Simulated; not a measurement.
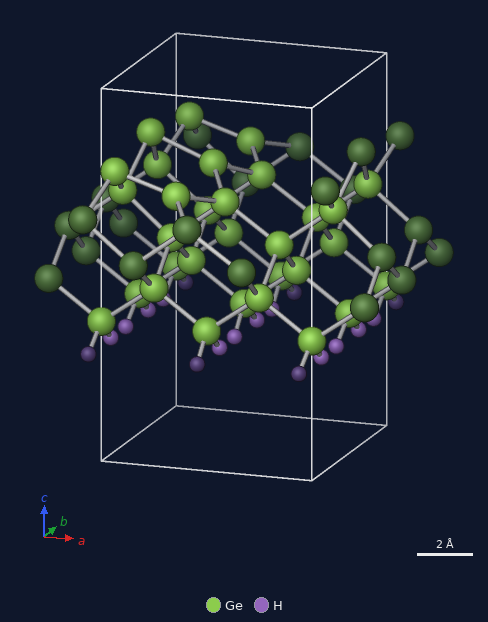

**Figure 1.** The starting structure (ball-and-stick view of the cell of the calculation, with the vacuum cut short, seen slightly off an axis; neighbours outside the cell are drawn fainter).

## Ge$_{5}$H$_{2}$: geometry relaxation (part 1 of 3)

- system: Ge$_{5}$H$_{2}$ (slab, 28 atoms in the cell)
- method: DFT PBE, scalar-relativistic, plane waves, PAW, no spin polarisation

The structure derives from an entry of the Crystallography Open Database. The input holds or restrains some coordinates.

**Input file**
```yaml
crystal:
  lattice:
    - [8.1473826809, 0.0, 0.0]
    - [0.0, 8.1473826809, 0.0]
    - [0.0, 0.0, 19.5175094652]
  atoms:
    - { symbol: Ge, position: [0.5, 0.5, 0.2513865784] }
    - { symbol: Ge, position: [0.5, 0.0, 0.2513865784] }
    - { symbol: Ge, position: [0.0, 0.5, 0.2513865784] }
    - { symbol: Ge, position: [0.0, 0.0, 0.2513865784] }
    - { symbol: Ge, position: [0.75, 0.5, 0.3251801834] }
    - { symbol: Ge, position: [0.75, 0.0, 0.3251801834] }
    - { symbol: Ge, position: [0.25, 0.5, 0.3251801834] }
    - { symbol: Ge, position: [0.25, 0.0, 0.3251801834] }
    - { symbol: Ge, position: [0.7553711525, 0.747473468, 0.4010513306] }
    - { symbol: Ge, position: [0.7553711525, 0.252526532, 0.4010513306] }
    - { symbol: Ge, position: [0.2416681902, 0.7460941046, 0.3954041339] }
    - { symbol: Ge, position: [0.2416681902, 0.2539058954, 0.3954041339] }
    - { symbol: Ge, position: [0.0063543477, 0.732508376, 0.4768466045] }
    - { symbol: Ge, position: [0.0063543477, 0.267491624, 0.4768466045] }
    - { symbol: Ge, position: [0.4970636775, 0.7454493616, 0.4742582554] }
    - { symbol: Ge, position: [0.4970636775, 0.2545506384, 0.4742582554] }
    - { symbol: Ge, position: [0.0638824885, 0.0, 0.5443076775] }
    - { symbol: Ge, position: [0.0568584373, 0.5, 0.5663904131] }
    - { symbol: Ge, position: [0.3541926404, 0.0, 0.5070586645] }
    - { symbol: Ge, position: [0.3539511342, 0.5, 0.5179287097] }
    - { symbol: H, position: [0.5083944213, 0.650208335, 0.2033868863] }
    - { symbol: H, position: [0.5083944213, 0.349791665, 0.2033868863] }
    - { symbol: H, position: [0.5083944213, 0.150208335, 0.2033868863] }
    - { symbol: H, position: [0.5083944213, -0.150208335, 0.2033868863] }
    - { symbol: H, position: [-0.0083944213, 0.349791665, 0.2033868863] }
    - { symbol: H, position: [-0.0083944213, 0.650208335, 0.2033868863] }
    - { symbol: H, position: [-0.0083944213, -0.150208335, 0.2033868863] }
    - { symbol: H, position: [-0.0083944213, 0.150208335, 0.2033868863] }
basis:
  ecutwfc: 420
kpoints:
  mp_grid: { grid: [3, 3, 1] }
hamiltonian:
  xc: pbe
scf:
  occupations: { method: gaussian, width: 0.05 }
output:
  forces: true
  eigenvalues: true
  write_density: true
  write_potential: true
  elf: true
  volumetric_format: npy
relax:
  adjacent_minimum: "off"
  f_tol: 0.03
  max_steps: 30
  constraints:
    - { sites: [0, 1, 2, 3, 4, 5, 6, 7, 20, 21, 22, 23, 24, 25, 26, 27] }
    - { sites: [16, 17], fix: z }
efield:
  axis: 3
  dipole_correction: true
  ramp_width: 0.04
```

Hardware: 4 threads of Arm Neoverse V1, 24 GiB of memory available, shared host.

Launched with:
```bash
dft run input.yaml --threads 4 --pin off --max-ram 12288MiB --backend cpu --events-out ev --progress --plain --runs-dir out
```

**What the program printed**
```
Engine: dft, aarch64-unknown-linux-gnu
Pseudopotentials: kind: paw
Pseudopotential: Ge, paw, valence charge 14, recommended cutoff 420 eV (normal), Ge.paw
Pseudopotential: H, paw, valence charge 1, recommended cutoff 420 eV (normal), H.paw
Functional definition: PBE
  parameter kappa = 0.804
  parameter beta = 0.06672455060314922
  exchange = pbe_x(kappa = kappa, mu = beta*pi^2/3)
  correlation = pbe_c(beta = beta)
Crystal: 28 atoms, lattice volume = 1295.569 Å³
Basis set: ecut = 420 eV, 25345 PW (Γ), exchange–correlation on 120×120×270 points (8 copies of the dense FFT grid, shifted against one another)
Bands: 173, of which v1, the nominal top of the filled ones, is band 144 counted from 1 (143 counted from 0)
Symmetry: 2 space group operations
Space group: Pm (ITA 6), of the structure as read, at distance tolerance 1.1e-4 Å
k-points: 4 of 9 (time reversal used)
Non-local potential: Ge, projectors of the file, l = 0: 2, l = 1: 2, l = 2: 3, l = 3: 1
Non-local potential: H, projectors of the file, l = 0: 2, l = 1: 1
PAW form: soft (Blöchl's): semilocal exchange-correlation on the pseudo side does not see the compensation charge
PAW one-centre angular grid: Ge, 590 points (default); XC on 64 Gauss nodes
PAW one-centre angular grid: H, 110 points (default); XC on 64 Gauss nodes
Initial density: superposition of atomic densities (neutral atoms: chi_scale 0, normalization atom), corrected by the library's trained network
Initial wavefunctions: pseudopotential atomic-orbital guess
Functional: x = pbe(κ = 0.804, μ = 0.2195149727645171), c = pbe(β = 0.06672455060314922)
SCF iter   1: F=—  HF=-86020.402387 eV  |F-HF|=—  |Δ(HF+E_count)|=         —  Δρ=2.42e-3  dr2=4.27e-1  ethr=1.77e-3  p=-0.047 e·Å  D=-6.58e-3 V/Å  ΔV_dip=0.13 eV  dr2_dipole=6.83e-2  V_vac-E_F(+/−)=4.53/4.40 eV  ⟨swp⟩=6.0  Hψ=2481  notcnv=0  defer=44
efield: sawtooth ramp at fractional position 0.8649 (placed from the atoms, in the widest stretch of the axis that holds none; the zero of the levels goes with the place), width 0.0400; the density the first Hamiltonian is built on has a dipole p = -0.047 e·Å; the dipole correction subtracts the counter field D = -6.58e-3 V/Å, which shifts the + side's vacuum level by +0.13 eV against the − side's; the planar-averaged density in the ramp window peaks in size at 4.9e-5 e/Å³
preconditioner: auto → Resta (q_TF=auto, 2.123 Å⁻¹)  ε∞=1.7  [insulator: Δε(μ)=0.499 eV  Ē_g=21.568 eV  σ=0.050 eV  W_gap=1.00  n_scr=200 (ndim 8)  ℏωp=17.5 eV  f_vac=0.567  D(μ)=0.00/eV (n_scr^D=0)  ε∞_Penn≈1.7  vacuum switching on, ρ_ref=3.4e-2 e/Å³]
SCF iter   2: F=—  HF=-86020.499385 eV  |F-HF|=—  |Δ(HF+E_count)|=   9.70e-2  Δρ=2.50e-3  dr2=1.42e0  ethr=1.48e-4  p=0.268 e·Å  D=3.74e-2 V/Å  ΔV_dip=-0.73 eV  dr2_dipole=6.97e-1  V_vac-E_F(+/−)=4.23/4.95 eV  ⟨swp⟩=3.0  Hψ=966  notcnv=0  defer=93
SCF iter   3: F=—  HF=-86020.356519 eV  |F-HF|=—  |Δ(HF+E_count)|=   1.43e-1  Δρ=1.29e-3  dr2=2.68e-1  ethr=1.48e-4  p=-0.114 e·Å  D=-1.59e-2 V/Å  ΔV_dip=0.31 eV  dr2_dipole=1.33e-1  V_vac-E_F(+/−)=4.56/4.25 eV  ⟨swp⟩=3.8  Hψ=758  notcnv=0  defer=93
SCF iter   4: F=—  HF=-86020.324974 eV  |F-HF|=—  |Δ(HF+E_count)|=   3.15e-2  Δρ=5.47e-4  dr2=1.42e-2  ethr=9.32e-5  p=-0.015 e·Å  D=-2.14e-3 V/Å  ΔV_dip=0.04 eV  dr2_dipole=3.20e-3  V_vac-E_F(+/−)=4.47/4.43 eV  ⟨swp⟩=1.2  Hψ=798  notcnv=0  defer=91
SCF iter   5: F=—  HF=-86020.324621 eV  |F-HF|=—  |Δ(HF+E_count)|=   3.52e-4  Δρ=2.38e-4  dr2=1.27e-3  ethr=4.94e-6  p=-0.004 e·Å  D=-5.96e-4 V/Å  ΔV_dip=0.01 eV  dr2_dipole=4.40e-5  V_vac-E_F(+/−)=4.46/4.45 eV  ⟨swp⟩=2.0  Hψ=706  notcnv=0  defer=91
SCF iter   6: F=—  HF=-86020.324885 eV  |F-HF|=—  |Δ(HF+E_count)|=   2.64e-4  Δρ=8.62e-5  dr2=1.28e-4  ethr=4.40e-7  p=-0.006 e·Å  D=-8.84e-4 V/Å  ΔV_dip=0.02 eV  dr2_dipole=7.55e-9  V_vac-E_F(+/−)=4.46/4.44 eV  ⟨swp⟩=2.0  Hψ=754  notcnv=0  defer=91
SCF iter   7: F=—  HF=-86020.324941 eV  |F-HF|=—  |Δ(HF+E_count)|=   5.59e-5  Δρ=3.20e-5  dr2=4.86e-5  ethr=4.44e-8  p=-0.007 e·Å  D=-9.54e-4 V/Å  ΔV_dip=0.02 eV  dr2_dipole=1.47e-8  V_vac-E_F(+/−)=4.46/4.44 eV  ⟨swp⟩=2.0  Hψ=776  notcnv=0  defer=91
SCF iter   8: F=-86020.324941 eV  HF=-86020.324939 eV  |F-HF|=1.70e-6  |Δ(HF+E_count)|=   2.05e-6  Δρ=1.44e-5  dr2=2.39e-6  ethr=7.81e-9  p=-0.007 e·Å  D=-1.01e-3 V/Å  ΔV_dip=0.02 eV  dr2_dipole=7.22e-8  V_vac-E_F(+/−)=4.46/4.44 eV  ⟨swp⟩=18.8  Hψ=6826  notcnv=0
SCF 1 converged in 8 iterations: F = -86020.324941 eV  dr2 = 2.39e-6
  greatest PAW one-centre occupation: 0.998 electrons in one spin orbital (limit 2), on the Ge atom at site 19 (counted from 0), in its partial waves of l = 2
relax step   1: F+E_penalty+E_count = -86020.32494107 eV  Δ(F+E_penalty+E_count) = +0.000e0 eV  max|allowed force component| = 4.047e-1 eV/Å  Δτ_max = 0.0000 Å  (8 SCF iters, dr2 threshold 2.25e-5 eV, accepted)
Initial density: handed on by an earlier stage of this run
Initial wavefunctions: those handed on with the density
iter 1 solved again at ethr=9.12e-6 eV; its pass at ethr=3.10e-3 eV (dr2=2.63e-2 eV) is discarded
SCF iter   1: F=—  HF=-86020.366846 eV  |F-HF|=—  |Δ(HF+E_count)|=         —  Δρ=1.72e-3  dr2=2.75e-2  ethr=9.12e-6  p=-0.007 e·Å  D=-1.02e-3 V/Å  ΔV_dip=0.02 eV  dr2_dipole=3.06e-4  V_vac-E_F(+/−)=4.46/4.44 eV  ⟨swp⟩=2.0  Hψ=1908  notcnv=0  defer=91
efield: sawtooth ramp at fractional position 0.8649 (handed on by an earlier solve), width 0.0400; the density the first Hamiltonian is built on has a dipole p = -0.007 e·Å; the dipole correction subtracts the counter field D = -1.02e-3 V/Å, which shifts the + side's vacuum level by +0.02 eV against the − side's; the planar-averaged density in the ramp window peaks in size at 1.6e-5 e/Å³
preconditioner: auto → Resta (q_TF=auto, 2.123 Å⁻¹)  ε∞=1.7  [insulator: Δε(μ)=0.439 eV  Ē_g=21.561 eV  σ=0.050 eV  W_gap=1.00  n_scr=200 (ndim 8)  ℏωp=17.5 eV  f_vac=0.567  D(μ)=0.00/eV (n_scr^D=0)  ε∞_Penn≈1.7  vacuum switching on, ρ_ref=3.4e-2 e/Å³]
SCF iter   2: F=—  HF=-86020.364197 eV  |F-HF|=—  |Δ(HF+E_count)|=   2.65e-3  Δρ=8.25e-4  dr2=1.05e-2  ethr=9.12e-6  p=-0.031 e·Å  D=-4.31e-3 V/Å  ΔV_dip=0.08 eV  dr2_dipole=2.49e-3  V_vac-E_F(+/−)=4.50/4.41 eV  ⟨swp⟩=2.0  Hψ=744  notcnv=0  defer=91
SCF iter   3: F=—  HF=-86020.368853 eV  |F-HF|=—  |Δ(HF+E_count)|=   4.66e-3  Δρ=6.59e-4  dr2=4.57e-2  ethr=3.66e-6  p=0.031 e·Å  D=4.40e-3 V/Å  ΔV_dip=-0.09 eV  dr2_dipole=2.15e-2  V_vac-E_F(+/−)=4.43/4.51 eV  ⟨swp⟩=2.2  Hψ=766  notcnv=0  defer=91  recentre
SCF iter   4: F=—  HF=-86020.363718 eV  |F-HF|=—  |Δ(HF+E_count)|=   5.14e-3  Δρ=2.88e-4  dr2=2.53e-3  ethr=3.66e-6  p=-0.026 e·Å  D=-3.58e-3 V/Å  ΔV_dip=0.07 eV  dr2_dipole=1.10e-3  V_vac-E_F(+/−)=4.48/4.41 eV  ⟨swp⟩=2.0  Hψ=723  notcnv=0  defer=91
SCF iter   5: F=—  HF=-86020.363881 eV  |F-HF|=—  |Δ(HF+E_count)|=   1.63e-4  Δρ=8.30e-5  dr2=1.23e-4  ethr=8.77e-7  p=-0.014 e·Å  D=-1.91e-3 V/Å  ΔV_dip=0.04 eV  dr2_dipole=5.24e-6  V_vac-E_F(+/−)=4.48/4.44 eV  ⟨swp⟩=1.8  Hψ=743  notcnv=0  defer=91
SCF iter   6: F=—  HF=-86020.363881 eV  |F-HF|=—  |Δ(HF+E_count)|=   8.23e-8  Δρ=3.33e-5  dr2=1.19e-5  ethr=4.27e-8  p=-0.014 e·Å  D=-2.01e-3 V/Å  ΔV_dip=0.04 eV  dr2_dipole=2.79e-9  V_vac-E_F(+/−)=4.48/4.44 eV  ⟨swp⟩=2.0  Hψ=731  notcnv=0  defer=91
SCF iter   7: F=-86020.363882 eV  HF=-86020.363882 eV  |F-HF|=1.42e-7  |Δ(HF+E_count)|=   1.58e-6  Δρ=1.37e-5  dr2=1.96e-6  ethr=3.55e-9  p=-0.014 e·Å  D=-2.02e-3 V/Å  ΔV_dip=0.04 eV  dr2_dipole=2.02e-9  V_vac-E_F(+/−)=4.48/4.44 eV  ⟨swp⟩=18.5  Hψ=6043  notcnv=0
SCF 2 converged in 7 iterations: F = -86020.363882 eV  dr2 = 1.96e-6
relax step   2: F+E_penalty+E_count = -86020.36388221 eV  Δ(F+E_penalty+E_count) = -3.894e-2 eV  max|allowed force component| = 1.656e-1 eV/Å  Δτ_max = 0.0930 Å  (7 SCF iters, dr2 threshold 1.02e-5 eV, accepted)
SCF iter   1: F=—  HF=-86020.371950 eV  |F-HF|=—  |Δ(HF+E_count)|=         —  Δρ=4.91e-4  dr2=1.98e-3  ethr=8.48e-6  p=-0.014 e·Å  D=-2.02e-3 V/Å  ΔV_dip=0.04 eV  dr2_dipole=8.24e-7  V_vac-E_F(+/−)=4.48/4.44 eV  ⟨swp⟩=2.5  Hψ=1036  notcnv=0  defer=91
efield: sawtooth ramp at fractional position 0.8649 (handed on by an earlier solve), width 0.0400; the density the first Hamiltonian is built on has a dipole p = -0.014 e·Å; the dipole correction subtracts the counter field D = -2.02e-3 V/Å, which shifts the + side's vacuum level by +0.04 eV against the − side's; the planar-averaged density in the ramp window peaks in size at 1.7e-5 e/Å³
preconditioner: auto → Resta (q_TF=auto, 2.123 Å⁻¹)  ε∞=1.7  [insulator: Δε(μ)=0.431 eV  Ē_g=21.554 eV  σ=0.050 eV  W_gap=1.00  n_scr=200 (ndim 8)  ℏωp=17.5 eV  f_vac=0.567  D(μ)=0.00/eV (n_scr^D=0)  ε∞_Penn≈1.7  vacuum switching on, ρ_ref=3.4e-2 e/Å³]
SCF iter   2: F=—  HF=-86020.371716 eV  |F-HF|=—  |Δ(HF+E_count)|=   2.34e-4  Δρ=2.46e-4  dr2=4.14e-4  ethr=6.88e-7  p=-0.015 e·Å  D=-2.14e-3 V/Å  ΔV_dip=0.04 eV  dr2_dipole=2.59e-5  V_vac-E_F(+/−)=4.48/4.44 eV  ⟨swp⟩=2.0  Hψ=912  notcnv=0  defer=91
SCF iter   3: F=—  HF=-86020.372155 eV  |F-HF|=—  |Δ(HF+E_count)|=   4.39e-4  Δρ=1.07e-4  dr2=8.76e-4  ethr=1.44e-7  p=-0.007 e·Å  D=-9.91e-4 V/Å  ΔV_dip=0.02 eV  dr2_dipole=4.02e-4  V_vac-E_F(+/−)=4.47/4.45 eV  ⟨swp⟩=2.0  Hψ=742  notcnv=0  defer=91
SCF iter   4: F=—  HF=-86020.372168 eV  |F-HF|=—  |Δ(HF+E_count)|=   1.25e-5  Δρ=7.88e-5  dr2=9.07e-4  ethr=1.44e-7  p=-0.020 e·Å  D=-2.83e-3 V/Å  ΔV_dip=0.06 eV  dr2_dipole=4.62e-4  V_vac-E_F(+/−)=4.48/4.43 eV  ⟨swp⟩=2.0  Hψ=707  notcnv=0  defer=91
SCF iter   5: F=—  HF=-86020.372072 eV  |F-HF|=—  |Δ(HF+E_count)|=   9.58e-5  Δρ=3.26e-5  dr2=1.32e-4  ethr=1.44e-7  p=-0.016 e·Å  D=-2.22e-3 V/Å  ΔV_dip=0.04 eV  dr2_dipole=6.42e-5  V_vac-E_F(+/−)=4.48/4.43 eV  ⟨swp⟩=2.0  Hψ=682  notcnv=0  defer=91
SCF iter   6: F=—  HF=-86020.372057 eV  |F-HF|=—  |Δ(HF+E_count)|=   1.55e-5  Δρ=1.03e-5  dr2=8.34e-6  ethr=4.60e-8  p=-0.014 e·Å  D=-1.94e-3 V/Å  ΔV_dip=0.04 eV  dr2_dipole=3.85e-6  V_vac-E_F(+/−)=4.47/4.44 eV  ⟨swp⟩=2.0  Hψ=674  notcnv=0  defer=91
SCF iter   7: F=-86020.372056 eV  HF=-86020.372056 eV  |F-HF|=1.57e-7  |Δ(HF+E_count)|=   6.82e-7  Δρ=3.45e-6  dr2=2.35e-7  ethr=5.95e-10  p=-0.013 e·Å  D=-1.87e-3 V/Å  ΔV_dip=0.04 eV  dr2_dipole=4.92e-8  V_vac-E_F(+/−)=4.47/4.44 eV  ⟨swp⟩=14.8  Hψ=5308  notcnv=0
SCF 3 converged in 7 iterations: F = -86020.372056 eV  dr2 = 2.35e-7
relax step   3: F+E_penalty+E_count = -86020.37205589 eV  Δ(F+E_penalty+E_count) = -8.174e-3 eV  max|allowed force component| = 2.261e-2 eV/Å  Δτ_max = 0.0239 Å  (7 SCF iters, dr2 threshold 1.71e-6 eV, accepted)
iter 1 solved again at ethr=8.23e-11 eV; its pass at ethr=3.10e-3 eV (dr2=2.37e-7 eV) is discarded
SCF iter   1: F=—  HF=-86020.371965 eV  |F-HF|=—  |Δ(HF+E_count)|=         —  Δρ=3.47e-6  dr2=2.37e-7  ethr=8.23e-11  p=-0.013 e·Å  D=-1.87e-3 V/Å  ΔV_dip=0.04 eV  dr2_dipole=5.01e-8  V_vac-E_F(+/−)=4.47/4.44 eV  ⟨swp⟩=1.0  Hψ=1624  notcnv=0
efield: sawtooth ramp at fractional position 0.8649 (handed on by an earlier solve), width 0.0400; the density the first Hamiltonian is built on has a dipole p = -0.013 e·Å; the dipole correction subtracts the counter field D = -1.87e-3 V/Å, which shifts the + side's vacuum level by +0.04 eV against the − side's; the planar-averaged density in the ramp window peaks in size at 1.7e-5 e/Å³
preconditioner: auto → Resta (q_TF=auto, 2.123 Å⁻¹)  ε∞=1.7  [insulator: Δε(μ)=0.426 eV  Ē_g=21.552 eV  σ=0.050 eV  W_gap=1.00  n_scr=200 (ndim 8)  ℏωp=17.5 eV  f_vac=0.567  D(μ)=0.00/eV (n_scr^D=0)  ε∞_Penn≈1.7  vacuum switching on, ρ_ref=3.4e-2 e/Å³]
SCF iter   2: F=—  HF=-86020.372056 eV  |F-HF|=—  |Δ(HF+E_count)|=   9.16e-5  Δρ=2.43e-6  dr2=8.06e-7  ethr=8.23e-11  p=-0.013 e·Å  D=-1.83e-3 V/Å  ΔV_dip=0.04 eV  dr2_dipole=4.08e-7  V_vac-E_F(+/−)=4.47/4.44 eV  ⟨swp⟩=2.0  Hψ=1177  notcnv=0
SCF iter   3: F=—  HF=-86020.372056 eV  |F-HF|=—  |Δ(HF+E_count)|=   7.21e-8  Δρ=1.77e-6  dr2=2.23e-7  ethr=8.23e-11  p=-0.013 e·Å  D=-1.87e-3 V/Å  ΔV_dip=0.04 eV  dr2_dipole=1.02e-7  V_vac-E_F(+/−)=4.47/4.44 eV  ⟨swp⟩=2.0  Hψ=706  notcnv=0
SCF iter   4: F=-86020.372056 eV  HF=-86020.372056 eV  |F-HF|=1.35e-8  |Δ(HF+E_count)|=   1.47e-8  Δρ=9.27e-7  dr2=2.35e-8  ethr=3.47e-11  p=-0.013 e·Å  D=-1.86e-3 V/Å  ΔV_dip=0.04 eV  dr2_dipole=1.21e-9  V_vac-E_F(+/−)=4.47/4.44 eV  ⟨swp⟩=7.0  Hψ=3868  notcnv=0
SCF 4 converged in 4 iterations: F = -86020.372056 eV  dr2 = 2.35e-8
relax step   4: F+E_penalty+E_count = -86020.37205606 eV  Δ(F+E_penalty+E_count) = -1.669e-7 eV  max|allowed force component| = 2.255e-2 eV/Å  Δτ_max = 0.0000 Å  (4 SCF iters, accepted)
```

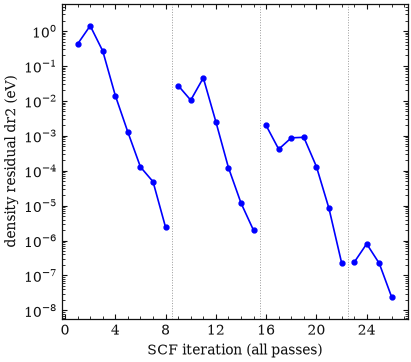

**Figure 2.** Convergence of the self-consistent field: density residual dr2 against the SCF iteration. The dotted lines part the SCF passes of the relaxation: geometry steps, rejected trials and re-solves on a re-selected basis. The passes take 8, 7, 7 and 4 iterations.

Time and hardware: the PBE relaxation behind this (28 atoms in its input) took 2.5 min (wall time) on 4 threads of Arm Neoverse V1. The machine was shared with other jobs. The program was a development build.
